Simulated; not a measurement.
# Charge states of Cs_Zn in ZnS

Cs on a Zn site (Cs_Zn) in ZnS (F4̄3m), in a supercell of 54 atoms. The total energies were computed with r²SCAN. Formation energies are given with chemical potentials of the pure elements. For Zn that is the Zn-rich limit. Other conditions shift all charge states alike, by an amount that depends on the compounds of Cs too. Each straight piece belongs to one charge state, whose charge is the slope; dots mark the transition levels.

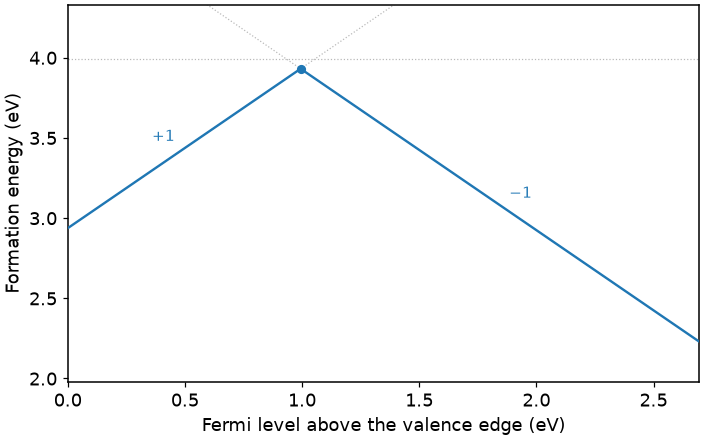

From the valence edge to the conduction edge the lowest charge state goes +1 → −1. The transition level is ε(+1/−1) = 0.99 eV, counted from the valence edge. 0 is never the lowest state: the defect goes from +1 straight to −1, which is called negative-U behaviour.

Charge states from +1 to −1 were run. Charged states carry corrections for the periodic images and the potential's zero, of up to 0.31 eV. The gap is 2.70 eV in r²SCAN, as a rule still less than the measured one. Cs is taken from the pure element. If one of its compounds is more stable under these conditions, the defect costs more, by the same amount in every charge state.

Measured cost of this study's runs, whether or not they are used above, all on 4 threads of Arm Neoverse V1, shared host:

| run | level | formula | atoms | charge | k-mesh | cutoff | runs | wall time |
| --- | --- | --- | --- | --- | --- | --- | --- | --- |
| relaxation of atoms | r2SCAN | CsZn26S27 | 54 | -1 | 1×1×1 | 500 eV | 1 | 5.7 min |
| relaxation of atoms | r2SCAN, spin-polarised | CsZn26S27 | 54 | 0 | 1×1×1 | 500 eV | 1 | 19 min |
| relaxation of atoms | r2SCAN | CsZn26S27 | 54 | +1 | 1×1×1 | 500 eV | 1 | 8.8 min |
| relaxation of atoms | r2SCAN, spin-polarised | CsZn26S27 | 54 | +1 | 1×1×1 | 500 eV | 1 | 21 min |
| relaxation of atoms and bands | r2SCAN | ZnS | 2 | 0 | 3×3×3 | 500 eV | 1 | 3 s |
| SCF, from a saved state | r2SCAN | CsZn26S27 | 54 | -1 | 2×2×2 | 500 eV | 1 | 3.9 min |
| SCF, from a saved state | r2SCAN, spin-polarised | CsZn26S27 | 54 | 0 | 2×2×2 | 500 eV | 3 | 9.1 to 11 min each |
| SCF and fields at the nuclei, from a saved state | r2SCAN, spin-polarised | CsZn26S27 | 54 | 0 | 2×2×2 | 500 eV | 1 | 11 min |
| SCF, from a saved state | r2SCAN | CsZn26S27 | 54 | +1 | 2×2×2 | 500 eV | 1 | 4.2 min |
| SCF and fields at the nuclei, from a saved state | r2SCAN, spin-polarised | CsZn26S27 | 54 | +1 | 2×2×2 | 500 eV | 1 | 9.7 min |
| SCF and bands | r2SCAN | ZnS | 2 | 0 | 6×6×6 | 500 eV | 1 | 2.9 s |
| place-levels (post-processing) | r2SCAN | CsZn26S27 | 54 | 0 | – | – | 1 | 0.5 s |

Each time is that of one step. Some steps read the files of earlier runs, which need not all be listed here.
